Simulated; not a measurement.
# Counting the atoms in a cell of HgF₂

HgF₂, cubic, space group Fm3̄m (No. 225), a = 5.453 Å. Cell and atoms were relaxed with LDA.

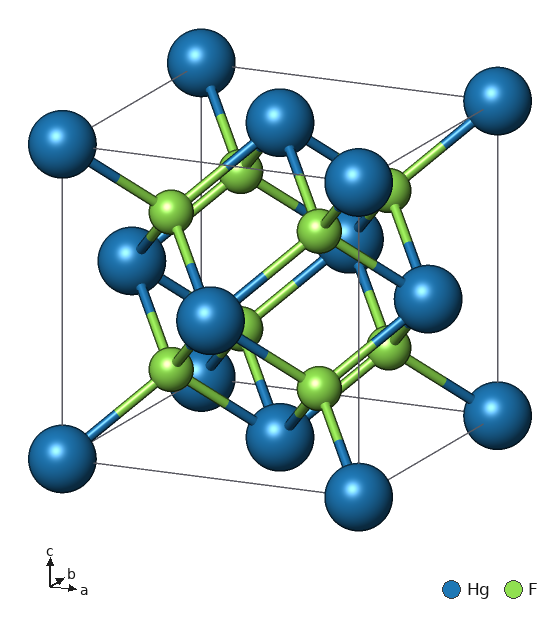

An atom on a face belongs half to this cell, one on an edge a quarter and one at a corner an eighth, since the neighbouring cells share it. That gives:

| element | place | drawn | share of each | atoms |
| --- | --- | --- | --- | --- |
| Hg | at a corner | 8 | 1/8 | 1 |
| Hg | on a face | 6 | 1/2 | 3 |
| F | inside | 8 | 1 | 8 |

So the cell holds 4 Hg and 8 F, which is four formula units of HgF₂.

Its volume is 162.19 Å³ and the atoms in it weigh 954.36 u, so the density is 954.36 × 1.6605 / 162.19 = 9.77 g/cm³.

Measured cost: 2.7 s on 4 threads of Arm Neoverse V2, shared host (cell relaxation, LDA, HgF2, 3 atoms, k-mesh 8×8×8, cutoff 420 eV).
